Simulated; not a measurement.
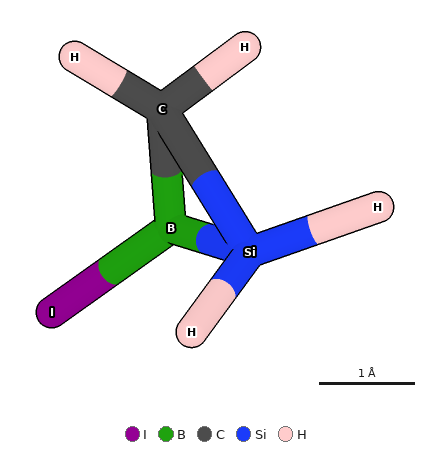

**Figure 1.** The structure as given in the input (stick view, seen at a tilt).

# Single-point calculation of CH₄BISi

System: CH₄BISi.
Method: RKS r2SCAN50/def2-SVPD.

The geometry comes from this level: PBE0-D4/def2-TZVP.

## Input file
```yaml
crystal:
  periodic: [false, false, false]
  atoms:
    - {symbol: I, position_ang: [-2.817670, 1.185223, -0.262540]}
    - {symbol: B, position_ang: [-0.856151, 0.470215, -0.413215]}
    - {symbol: C, position_ang: [0.427171, 0.776110, 0.314304]}
    - {symbol: Si, position_ang: [0.235623, -1.099865, -0.251060]}
    - {symbol: H, position_ang: [1.326381, 0.938587, -0.288391]}
    - {symbol: H, position_ang: [0.484581, 1.299253, 1.265853]}
    - {symbol: H, position_ang: [1.403055, -1.424698, -1.099775]}
    - {symbol: H, position_ang: [-0.110891, -2.202024, 0.679023]}
basis:
  gaussian: {orbitals: def2-SVPD}
hamiltonian: {xc: {name: r2SCAN50}}
```

Machine: 2 threads of Arm Neoverse V1, 23 GiB of memory available, shared host.

Launched with:
```bash
dft run in.yaml --threads 2 --pin off --events-out ev --progress --plain --max-ram 4352MiB
```

## The program's output
```
Functional definition: r2SCAN50
  name "r2SCAN50"
  cite "Bursch, Neugebauer, Ehlert & Grimme, J. Chem. Phys. 156, 134105 (2022) doi:10.1063/5.0086040"
  cite "Furness, Kaplan, Ning, Perdew & Sun, J. Phys. Chem. Lett. 11, 8208 (2020) doi:10.1021/acs.jpclett.0c02405"
  cite "Furness, Kaplan, Ning, Perdew & Sun, J. Phys. Chem. Lett. 11, 9248 (2020) doi:10.1021/acs.jpclett.0c03077"
  parent r2scan
  parameter a = 0.5
  parameter k0 = 0.174
  parameter k1 = 0.065
  parameter a1 = 4.9479
  exchange = (1 - a)*r2scan_x(k0 = k0, k1 = k1, a1 = a1) + a*exact_x
  correlation = r2scan_c
1404 factors; their error is unknown
mean field evaluation 1: about -17748.0682 eV, gradient 3.6e1 eV
mean field evaluation 2: about -17747.7911 eV, gradient 3.5e1 eV
mean field evaluation 4: about -17751.3736 eV, gradient 1.6e0 eV
mean field evaluation 8: about -17751.7740 eV, gradient 5.3e-2 eV
mean field -17751.77405394 eV, -652.3656638977 hartree, gradient 7.1e-5 eV, S^2 0.000000; 0 other end points of the search recorded, 0 dependent functions left out
reference -17751.77406807 eV, -652.3656644168 hartree; 27, 27 occupied and 104, 104 virtual orbitals, 1404 factors
Total energy: -17751.77406807 eV, -652.3656644168 hartree
```

## Key numbers

| quantity | value |
| --- | --- |
| outcome | converged |
| total energy | −17751.7741 eV |
| SCF solution under orbital rotations | stable |
| wall time | 4.9 s (CPU time 9.2 s) |
| peak memory | 0.28 GiB |
